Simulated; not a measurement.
## Charge state +1 of H_i (bond centre, by Cl) in AgCl (Fm-3m)

Aim: the structure, spin and electronic states of H_i (bond centre, by Cl) in AgCl (Fm-3m) with charge +1. The model is a cell of 54 host atoms with 1 H put in.

Main program and level: unnamed code; plane-wave PAW DFT, r2SCAN; relaxation and single points of a defect supercell at fixed charge in a uniform background.

## (1) Starting point

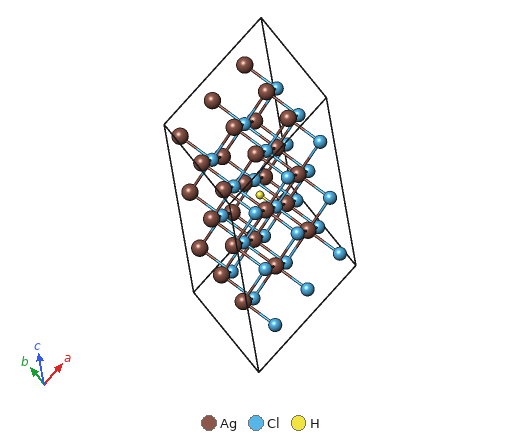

The starting structure, seen slightly off an axis (silver brown, chlorine blue, hydrogen yellow).

The cell holds 55 atoms: 27 Ag, 27 Cl and 1 H. Cell: a = 11.763 Å, b = 11.763 Å, c = 11.763 Å, α = 60.0°, β = 60.0°, γ = 60.0°. It derives from AgCl (space group Fm-3m). Nearest the centre at fractional (0.417, 0.583, 0.583): H55 at 0.00 Å, Cl28 at 1.39 Å, Ag35 at 1.39 Å, Ag51 at 3.10 Å, Ag47 at 3.10 Å, Ag29 at 3.10 Å, Ag33 at 3.10 Å, Cl12 at 3.10 Å. The cell carries charge +1.

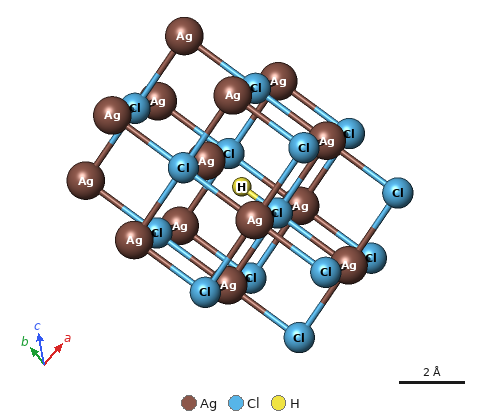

The atoms within 5 Å of the centre.

Screening for the image-charge correction: ε∞ = 5.33, ε0 = 16.41, computed on the host (DFPT, PBEsol, on the r2SCAN cell), and a cell off the functional's own equilibrium shifts the ionic part.

The cell's shortest repeat is 11.8 Å.

## (2) Relaxation, r2SCAN

Each atom starts 0.05 Å or so off its site in a random direction: a symmetric start keeps its symmetry, and would miss off-centre moves and Jahn–Teller distortions. Forces are taken at one point at (¼, ¼, ¼). The cell holds 1 electron fewer than the neutral one, with a uniform background that keeps it neutral on the whole.

Input file qp1.relax/input.yaml:

```yaml
crystal:
  lattice:
    - [0.0, 8.317989, 8.317989]
    - [8.317989, 0.0, 8.317989]
    - [8.317989, 8.317989, 0.0]
  atoms:
    - { symbol: Ag, position: [0.0, 0.0, 0.0] }
    - { symbol: Cl, position: [0.16666667, 0.16666667, 0.16666667] }
    - { symbol: Ag, position: [0.0, 0.0, 0.33333333] }
    - { symbol: Cl, position: [0.16666667, 0.16666667, 0.5] }
    - { symbol: Ag, position: [0.0, 0.0, 0.66666667] }
    - { symbol: Cl, position: [0.16666667, 0.16666667, 0.83333333] }
    - { symbol: Ag, position: [0.0, 0.33333333, 0.0] }
    - { symbol: Cl, position: [0.16666667, 0.5, 0.16666667] }
    - { symbol: Ag, position: [0.0, 0.33333333, 0.33333333] }
    - { symbol: Cl, position: [0.16666667, 0.5, 0.5] }
    - { symbol: Ag, position: [0.0, 0.33333333, 0.66666667] }
    - { symbol: Cl, position: [0.16666667, 0.5, 0.83333333] }
    - { symbol: Ag, position: [0.0, 0.66666667, 0.0] }
    - { symbol: Cl, position: [0.16666667, 0.83333333, 0.16666667] }
    - { symbol: Ag, position: [0.0, 0.66666667, 0.33333333] }
    - { symbol: Cl, position: [0.16666667, 0.83333333, 0.5] }
    - { symbol: Ag, position: [0.0, 0.66666667, 0.66666667] }
    - { symbol: Cl, position: [0.16666667, 0.83333333, 0.83333333] }
    - { symbol: Ag, position: [0.33333333, 0.0, 0.0] }
    - { symbol: Cl, position: [0.5, 0.16666667, 0.16666667] }
    - { symbol: Ag, position: [0.33333333, 0.0, 0.33333333] }
    - { symbol: Cl, position: [0.5, 0.16666667, 0.5] }
    - { symbol: Ag, position: [0.33333333, 0.0, 0.66666667] }
    - { symbol: Cl, position: [0.5, 0.16666667, 0.83333333] }
    - { symbol: Ag, position: [0.33333333, 0.33333333, 0.0] }
    - { symbol: Cl, position: [0.5, 0.5, 0.16666667] }
    - { symbol: Ag, position: [0.33333333, 0.33333333, 0.33333333] }
    - { symbol: Cl, position: [0.5, 0.5, 0.5] }
    - { symbol: Ag, position: [0.33333333, 0.33333333, 0.66666667] }
    - { symbol: Cl, position: [0.5, 0.5, 0.83333333] }
    - { symbol: Ag, position: [0.33333333, 0.66666667, 0.0] }
    - { symbol: Cl, position: [0.5, 0.83333333, 0.16666667] }
    - { symbol: Ag, position: [0.33333333, 0.66666667, 0.33333333] }
    - { symbol: Cl, position: [0.5, 0.83333333, 0.5] }
    - { symbol: Ag, position: [0.33333333, 0.66666667, 0.66666667] }
    - { symbol: Cl, position: [0.5, 0.83333333, 0.83333333] }
    - { symbol: Ag, position: [0.66666667, 0.0, 0.0] }
    - { symbol: Cl, position: [0.83333333, 0.16666667, 0.16666667] }
    - { symbol: Ag, position: [0.66666667, 0.0, 0.33333333] }
    - { symbol: Cl, position: [0.83333333, 0.16666667, 0.5] }
    - { symbol: Ag, position: [0.66666667, 0.0, 0.66666667] }
    - { symbol: Cl, position: [0.83333333, 0.16666667, 0.83333333] }
    - { symbol: Ag, position: [0.66666667, 0.33333333, 0.0] }
    - { symbol: Cl, position: [0.83333333, 0.5, 0.16666667] }
    - { symbol: Ag, position: [0.66666667, 0.33333333, 0.33333333] }
    - { symbol: Cl, position: [0.83333333, 0.5, 0.5] }
    - { symbol: Ag, position: [0.66666667, 0.33333333, 0.66666667] }
    - { symbol: Cl, position: [0.83333333, 0.5, 0.83333333] }
    - { symbol: Ag, position: [0.66666667, 0.66666667, 0.0] }
    - { symbol: Cl, position: [0.83333333, 0.83333333, 0.16666667] }
    - { symbol: Ag, position: [0.66666667, 0.66666667, 0.33333333] }
    - { symbol: Cl, position: [0.83333333, 0.83333333, 0.5] }
    - { symbol: Ag, position: [0.66666667, 0.66666667, 0.66666667] }
    - { symbol: Cl, position: [0.83333333, 0.83333333, 0.83333333] }
    - { symbol: H, position: [0.416667, 0.583333, 0.583333] }
  host:
    repeats: [3, 3, 3]
    atoms:
      - { symbol: Ag, position: [0.0, 0.0, 0.0] }
      - { symbol: Cl, position: [0.5, 0.5, 0.5] }
total_charge: 1
basis:
  ecutwfc: 500
  xc_grid: 2
hamiltonian:
  xc: r2scan
  pseudopotentials: { kind: paw, paw: { folder: soft_1 } }
kpoints:
  mp_grid: { grid: [1, 1, 1], shift: [0.25, 0.25, 0.25] }
scf:
  occupations: { method: fixed }
  max_iter: 60
output:
  forces: true
  charged_corrections:
    epsilon: 5.33
    static_epsilon: 16.41
    defect_position: [0.416667, 0.583333, 0.583333]
relax:
  f_tol: 0.02
  max_steps: 80
  random_displacement: { amplitude: 0.05, seed: 8173 }
checkpoint:
  write: "../qp1.relax.run"
  compress: false
  write_wavefunctions: true
  write_every: 100000
```

Started as:

```
$ dft run input.yaml --threads 4 --pin off --max-ram 15073MiB --backend cpu --events-out ev --progress --plain --runs-dir out
```

Numbers of over 12 decimals in the logs are rounded to 6 here.

The log of the run:

```text
[... repeated set-up lines and file paths are left out, and long positions are rounded to six places ...]
Engine: dft, aarch64-unknown-linux-gnu
Pseudopotentials: kind: paw
Pseudopotential: Ag, paw, valence charge 19, recommended cutoff 500 eV (meta_gga), soft_1/Ag.paw
Pseudopotential: Cl, paw, valence charge 7, recommended cutoff 500 eV (meta_gga), soft_1/Cl.paw
Pseudopotential: H, paw, valence charge 1, recommended cutoff 500 eV (meta_gga), soft_1/H.paw
Functional definition: r2SCAN
  parameter k0 = 0.174
  parameter k1 = 0.065
  parameter a1 = 4.9479
  exchange = r2scan_x(k0 = k0, k1 = k1, a1 = a1)
  correlation = r2scan_c
Crystal: 55 atoms, lattice volume = 1151.026 Å³
Basis set: ecut = 500 eV, 29123 PW (Γ), exchange–correlation on 180×180×180 points (8 copies of the dense FFT grid, shifted against one another)
Bands: 422, of which v1, the nominal top of the filled ones, is band 351 counted from 1 (350 counted from 0)
Symmetry: 1 space group operations
k-points: 1
Non-local potential: Ag, projectors of the file, l = 0: 3, l = 1: 2, l = 2: 2, l = 3: 1
Non-local potential: Cl, projectors of the file, l = 0: 2, l = 1: 2, l = 2: 1
Non-local potential: H, projectors of the file, l = 0: 2, l = 1: 1
PAW form: soft (Blöchl's): semilocal exchange-correlation on the pseudo side does not see the compensation charge
PAW frozen core: Ag, regenerated for the run's functional (the file was generated under x = pbe(κ = 0.804, μ = 0.219515), c = pbe(β = 0.066725))
PAW frozen core: Cl, regenerated for the run's functional (the file was generated under x = pbe(κ = 0.804, μ = 0.219515), c = pbe(β = 0.066725))
PAW one-centre angular grid: Ag, 590 points (default); XC on 160 Gauss nodes
PAW one-centre angular grid: Cl, 302 points (default); XC on 160 Gauss nodes
PAW one-centre angular grid: H, 302 points (default); XC on 160 Gauss nodes
Initial density: superposition of atomic densities (chi_scale 0.1, normalization cell, long waves kept (reshape's long-wave potential 0.04 eV rms))
Initial wavefunctions: pseudopotential atomic-orbital guess
Functional: x = r2scan, c = r2scan; τ floored in thin density (d = 2e-4 eV/Å³)
SCF iter   1: F=—  HF=-234640.055839 eV  |F-HF|=—  |Δ(HF+E_count)|=         —  Δρ=6.85e-2  dr2=6.48e1  dr2_τ=8.73e-1  ethr=3.10e-3  ⟨swp⟩=5.0  Hψ=1343  notcnv=0  defer=69
preconditioner: auto → Resta (q_TF=auto, 2.512 Å⁻¹)  ε∞=5.5  [insulator: Δε(μ)=2.063 eV  Ē_g=11.344 eV  n_scr=330 (ndim 8)  ℏωp=24.1 eV  f_vac=0.012  ε∞_Penn≈5.5]
SCF iter   2: F=—  HF=-234619.849728 eV  |F-HF|=—  |Δ(HF+E_count)|=    2.02e1  Δρ=1.88e-2  dr2=5.05e0  dr2_τ=7.38e-1  ethr=3.10e-3  ⟨swp⟩=3.0  Hψ=796  notcnv=0  defer=69
SCF iter   3: F=—  HF=-234619.018532 eV  |F-HF|=—  |Δ(HF+E_count)|=   8.31e-1  Δρ=8.18e-3  dr2=5.35e-1  dr2_τ=2.30e-2  ethr=7.19e-4  ⟨swp⟩=3.0  Hψ=688  notcnv=0  defer=69
SCF iter   4: F=—  HF=-234619.083936 eV  |F-HF|=—  |Δ(HF+E_count)|=   6.54e-2  Δρ=1.67e-3  dr2=3.10e-2  dr2_τ=2.67e-3  ethr=7.62e-5  ⟨swp⟩=3.0  Hψ=576  notcnv=0  defer=69
SCF iter   5: F=—  HF=-234619.086908 eV  |F-HF|=—  |Δ(HF+E_count)|=   2.97e-3  Δρ=5.63e-4  dr2=3.70e-3  dr2_τ=2.47e-4  ethr=4.42e-6  ⟨swp⟩=3.0  Hψ=822  notcnv=0  defer=69
SCF iter   6: F=—  HF=-234619.089774 eV  |F-HF|=—  |Δ(HF+E_count)|=   2.87e-3  Δρ=2.79e-4  dr2=8.00e-4  dr2_τ=6.44e-5  ethr=5.28e-7  ⟨swp⟩=3.0  Hψ=714  notcnv=0  defer=69
SCF iter   7: F=—  HF=-234619.089710 eV  |F-HF|=—  |Δ(HF+E_count)|=   6.37e-5  Δρ=4.38e-5  dr2=2.42e-5  dr2_τ=2.88e-6  ethr=1.14e-7  ⟨swp⟩=3.0  Hψ=710  notcnv=0  defer=69
SCF iter   8: F=-234619.089716 eV  HF=-234619.089716 eV  |F-HF|=6.96e-8  |Δ(HF+E_count)|=   6.06e-6  Δρ=1.27e-5  dr2=2.25e-6  dr2_τ=1.02e-7  ethr=1.42e-9  ⟨swp⟩=5.0  Hψ=1362  notcnv=0
SCF 1 converged in 8 iterations: F = -234619.089716 eV  dr2 = 2.25e-6
  greatest PAW one-centre occupation: 1.003 electrons in one spin orbital (limit 2), on the Ag atom at site 34 (counted from 0), in its partial waves of l = 0
relax step   1: F+E_penalty+E_count = -234619.08971627 eV  Δ(F+E_penalty+E_count) = +0.000e0 eV  max|allowed force component| = 4.926e0 eV/Å  Δτ_max = 0.0000 Å  (8 SCF iters, dr2 threshold 1.00e-5 eV, accepted)
[... the SCF cycles and remarks between the steps are left out from here to the last step ...]
relax step   2: F+E_penalty+E_count = -234620.08818424 eV  Δ(F+E_penalty+E_count) = -9.985e-1 eV  max|allowed force component| = 1.786e0 eV/Å  Δτ_max = 0.1995 Å  (6 SCF iters, dr2 threshold 1.00e-4 eV, accepted)
relax step   3: F+E_penalty+E_count = -234620.28821199 eV  Δ(F+E_penalty+E_count) = -2.000e-1 eV  max|allowed force component| = 6.304e-1 eV/Å  Δτ_max = 0.1143 Å  (5 SCF iters, dr2 threshold 1.00e-4 eV, accepted)
relax step   4: F+E_penalty+E_count = -234620.32742630 eV  Δ(F+E_penalty+E_count) = -3.921e-2 eV  max|allowed force component| = 2.340e-1 eV/Å  Δτ_max = 0.0766 Å  (5 SCF iters, dr2 threshold 4.95e-5 eV, accepted)
relax step   5: F+E_penalty+E_count = -234620.33358245 eV  Δ(F+E_penalty+E_count) = -6.156e-3 eV  max|allowed force component| = 6.540e-2 eV/Å  Δτ_max = 0.0573 Å  (6 SCF iters, dr2 threshold 6.82e-6 eV, accepted)
SCF iter   1: F=—  HF=-234620.150273 eV  |F-HF|=—  |Δ(HF+E_count)|=         —  Δρ=1.34e-3  dr2=2.46e-2  dr2_τ=3.47e-1  ethr=4.71e-5  ⟨swp⟩=5.0  Hψ=1004  notcnv=0  defer=69
SCF iter   2: F=—  HF=-234620.332982 eV  |F-HF|=—  |Δ(HF+E_count)|=   1.83e-1  Δρ=4.90e-4  dr2=1.98e-3  dr2_τ=2.65e-4  ethr=3.51e-6  ⟨swp⟩=3.0  Hψ=823  notcnv=0  defer=69
SCF iter   3: F=—  HF=-234620.332841 eV  |F-HF|=—  |Δ(HF+E_count)|=   1.41e-4  Δρ=1.76e-4  dr2=1.52e-4  dr2_τ=3.62e-5  ethr=2.82e-7  ⟨swp⟩=2.0  Hψ=710  notcnv=0  defer=69
SCF iter   4: F=—  HF=-234620.332865 eV  |F-HF|=—  |Δ(HF+E_count)|=   2.40e-5  Δρ=6.47e-5  dr2=1.56e-5  dr2_τ=1.53e-6  ethr=2.17e-8  ⟨swp⟩=2.0  Hψ=706  notcnv=0  defer=65
SCF iter   5: F=—  HF=-234620.335384 eV  |F-HF|=—  |Δ(HF+E_count)|=   2.52e-3  Δρ=1.68e-5  dr2=2.82e-6  dr2_τ=2.65e-7  ethr=2.22e-9  ⟨swp⟩=2.0  Hψ=705  notcnv=0  defer=65
SCF iter   6: F=—  HF=-234620.335384 eV  |F-HF|=—  |Δ(HF+E_count)|=   3.88e-7  Δρ=4.47e-6  dr2=2.56e-7  dr2_τ=1.03e-8  ethr=4.02e-10  ⟨swp⟩=2.0  Hψ=705  notcnv=0  defer=65
SCF iter   7: F=-234620.335384 eV  HF=-234620.335384 eV  |F-HF|=1.05e-9  |Δ(HF+E_count)|=   9.97e-8  Δρ=9.89e-7  dr2=1.41e-8  dr2_τ=1.56e-9  ethr=1.42e-11  ⟨swp⟩=5.0  Hψ=1378  notcnv=0
SCF 6 converged in 7 iterations: F = -234620.335384 eV  dr2 = 1.41e-8
relax step   6: F+E_penalty+E_count = -234620.33538404 eV  Δ(F+E_penalty+E_count) = -1.802e-3 eV  max|allowed force component| = 7.483e-3 eV/Å  Δτ_max = 0.0354 Å  (7 SCF iters, accepted)
NSCF: frozen V_eff on 1 k-points
the band table was solved once a step of the walk had ended and its energy, with any forces and stress, was formed, with the checks that follow a solve (1710 applications of the Hamiltonian). They found nothing against the state; [...]
iter 1 solved again at ethr=2.03e-12 eV; its pass at ethr=3.10e-3 eV (dr2=1.42e-8 eV) is discarded
SCF iter   1: F=—  HF=-234620.335384 eV  |F-HF|=—  |Δ(HF+E_count)|=         —  Δρ=9.90e-7  dr2=1.41e-8  dr2_τ=1.56e-9  ethr=2.03e-12  ⟨swp⟩=2.0  Hψ=1500  notcnv=0
SCF iter   2: F=-234620.335384 eV  HF=-234620.335384 eV  |F-HF|=2.91e-10  |Δ(HF+E_count)|=   2.10e-9  Δρ=5.65e-7  dr2=5.63e-9  dr2_τ=1.24e-10  ethr=2.01e-12  ⟨swp⟩=3.0  Hψ=1014  notcnv=0
SCF 7 converged in 2 iterations: F = -234620.335384 eV  dr2 = 5.63e-9
NSCF: frozen V_eff on 1 k-points
the band table was solved once a step of the walk had ended and its energy, with any forces and stress, was formed, with the checks that follow a solve (1164 applications of the Hamiltonian). They found nothing against the state; [...]
SCF converged after 2 iterations
Free energy (F): -234620.335384 eV
Harris-Foulkes:  -234620.335384 eV  (|F-HF|=2.91e-10)
Internal energy: -234620.335384 eV  (E = F + TS)
E sigma→0 (E₀):  -234620.335384 eV
Fermi energy:    7.714885 eV
--- Per-component energies (eV) ---
  E_band       = -10353.627747
  E_kinetic    = 16818.959053
  E_local      = -83816.324249  (includes V_loc(G=0)·N_el)
  E_nonlocal   = 1806.493530
  E_hartree    = 38927.408196
  E_xc         = -6828.514972
  E_vxc        = -9373.079822  (∫ρ·V_xc dr)
  E_paw        = -125496.900760  (= ΣΔE_a)
  E_vpaw       = -14249.090631  (= ΣTr[D̂ρ^β])
  E_aug_tail   = 0.004702  (compensation charges beyond the density's cutoff)
  E_vtau       = 604.592686  (kinetic-family band-sum trace: ∫τ·v_τ [+ j·A + Jᵃ·Aᵃ] dr)
  E_ewald      = -76014.026644
  E_core_change = -17.434240  (= ΣΔE_core)
  E_smearing   = -0.000000  (= −TS)
  E_closure    = -0.000000  (closes the sum)
  E_deformation_potential = 14.143796  (in the stress; not in F)
  Σ components = -234620.335384   (vs F -234620.335384, Δ=0.00e0)
--- Forces (eV/Å), atoms counted from 1 ---
  atom   1  Ag     0.00017216     0.00052527     0.00038012
  atom   2  Cl     0.00020813     0.00029607     0.00066899
  [... 9 atoms left out ...]
  atom  12  Cl    -0.00071416    -0.00119063    -0.00088387
  [... 3 atoms left out ...]
  atom  16  Cl     0.00011830    -0.00155055    -0.00061984
  [... 11 atoms left out ...]
  atom  28  Cl    -0.00276211    -0.00346202    -0.00224394
  atom  29  Ag     0.00569649     0.00054102     0.00218467
  [... 3 atoms left out ...]
  atom  33  Ag     0.00470369     0.00284153    -0.00032496
  atom  34  Cl     0.00088256    -0.00021461     0.00336170
  atom  35  Ag    -0.00463842    -0.00084419    -0.00185140
  [... 11 atoms left out ...]
  atom  47  Ag     0.00441635    -0.00276688     0.00053826
  [... 3 atoms left out ...]
  atom  51  Ag     0.00309955     0.00129448    -0.00188424
  [... 3 atoms left out ...]
  atom  55  H      0.00747433     0.00246835     0.00259580
  max |Σ_I F_I| component: 6.65e-4 eV/Å
--- Charged-cell corrections in eV (Makov–Payne, q = +1.000 e, ε = 16.410) ---
  F (periodic)     = -234620.335384  (uncorrected; the corrections below are reported, never added to it)
  E_corr1          = +0.120918  (monopole, q²α_M/2εL)
  F Makov-Payne    = -234620.214466  (F + E_corr1; no measured alignment; for a localised charge, not one spread in a band: unchecked)
  no potential alignment in this run, which stands beside a crystal: run the host's input off dft write-host-input, and read the two finished runs by dft place-levels (neither reads a slab, a wire or a sheet, whose cell leaves a vacuum)
--- Band table (eV) ---
  k-point 0: bands = ["-85.3367", "-84.5831", "-84.3862", "-84.3859", [... 414 left out ...] "16.3593", "16.4031", "16.4166", "16.4455"]
--- Relaxed structure (6 steps of the walk, 6 accepted, 0 SCFs on fresh bases) ---
  F+E_penalty+E_count = -234620.33538404 eV   max|allowed force component| = 7.483e-3 eV/Å
  atoms:
    - { symbol: Ag, position: [-0.003239, 0.003747, 0.003260] }
    - { symbol: Cl, position: [0.165424, 0.166891, 0.166516] }
    [... 9 atoms left out ...]
    - { symbol: Cl, position: [0.174106, 0.504835, 0.825644] }
    [... 3 atoms left out ...]
    - { symbol: Cl, position: [0.174188, 0.825945, 0.504393] }
    [... 11 atoms left out ...]
    - { symbol: Cl, position: [0.507322, 0.493075, 0.492791] }
    - { symbol: Ag, position: [0.325804, 0.324232, 0.674789] }
    [... 3 atoms left out ...]
    - { symbol: Ag, position: [0.325783, 0.675257, 0.323735] }
    - { symbol: Cl, position: [0.495505, 0.825302, 0.504115] }
    - { symbol: Ag, position: [0.311407, 0.688363, 0.687784] }
    [... 11 atoms left out ...]
    - { symbol: Ag, position: [0.676464, 0.323358, 0.674287] }
    [... 3 atoms left out ...]
    - { symbol: Ag, position: [0.676397, 0.674710, 0.322817] }
    [... 3 atoms left out ...]
    - { symbol: H, position: [0.425901, 0.575101, 0.574652] }
```

Elapsed: 5 min, on 4 threads of Arm Neoverse V1, shared host; peak memory 3.9 GiB; 19 min of CPU time.

Step by step:

| step | energy less that of the first step (eV) | largest force component (eV/Å) |
| --- | --- | --- |
| 1 | 0.0000 | 4.9265 |
| 2 | -0.9985 | 1.7858 |
| 3 | -1.1985 | 0.6304 |
| 4 | -1.2377 | 0.2340 |
| 5 | -1.2439 | 0.0654 |
| 6 | -1.2457 | 0.0075 |

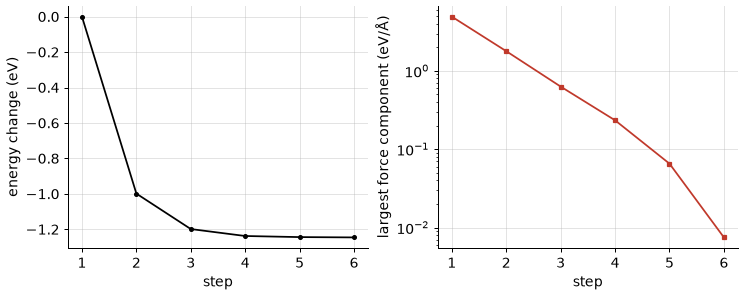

Energy and largest force along the relaxation.

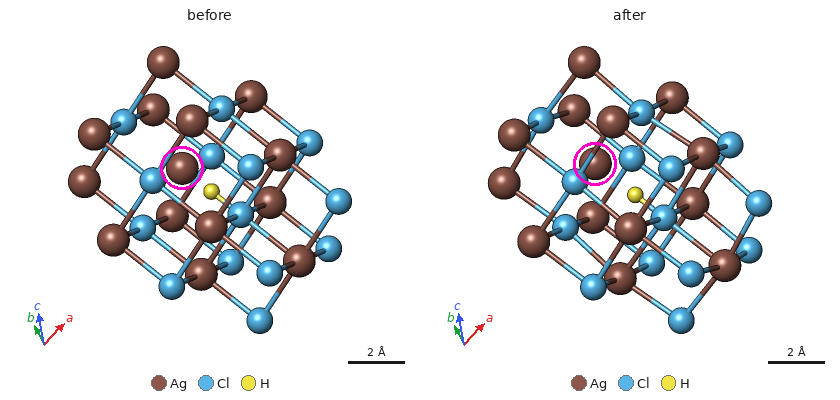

Before and after: the atoms that start within 5 Å of the centre. Ag35, which moves most, is ringed if it is among them.

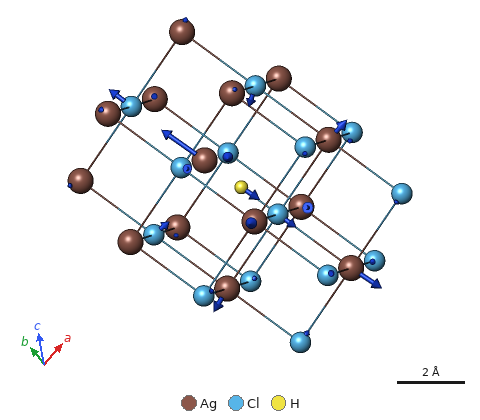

Displacements in the relaxation from the typed sites near the centre, exaggerated, the mean shift taken out; the longest in the cell stands for 0.35 Å.

The atoms that moved most (Å, from the sites as typed, ahead of the random displacement, the mean shift of all atoms taken out):

| atom | dx | dy | dz | length |
| --- | --- | --- | --- | --- |
| Ag35 | 0.354 | -0.006 | -0.006 | 0.354 |
| Ag45 | -0.221 | 0.009 | 0.008 | 0.221 |
| Cl18 | 0.166 | 0.003 | 0.002 | 0.166 |
| Ag47 | -0.021 | 0.145 | -0.005 | 0.147 |
| Ag51 | -0.022 | -0.006 | 0.144 | 0.146 |
| Ag33 | -0.010 | -0.142 | 0.005 | 0.143 |
| H55 | -0.142 | 0.005 | 0.005 | 0.143 |
| Ag29 | -0.010 | 0.005 | -0.142 | 0.142 |

The largest force component ends at 0.0075 eV/Å, within the tolerance of 0.02 eV/Å. The energy fell by 1.25 eV, counted from the randomly displaced start.

Neighbours of H55 at the end:

| atom | distance (Å) |
| --- | --- |
| Cl28 | 1.363 |
| Ag35 | 1.883 |
| Cl30 | 3.051 |
| Cl34 | 3.051 |
| Cl16 | 3.071 |
| Cl12 | 3.072 |
| Ag51 | 3.176 |
| Ag47 | 3.176 |
| Ag29 | 3.177 |
| Ag33 | 3.178 |

(Continued in part 2 of 2.)

[Logs are printed without paths, hosts, clocks, repeated set-up lines and the standing remarks that a program may print on its own settings, such as how far it seeks lower states.]

[Hosts, paths, dates, database ids (printed as entryN), source tags and the programs' standing remarks are cut or masked in the printed files.]

[A defect's name tells the site on which it was built; relaxed atoms can leave that site.]

[For some hosts the program warned that the k-mesh of the response run may be too coarse for force constants and the static dielectric constant; such warnings are not shown here.]
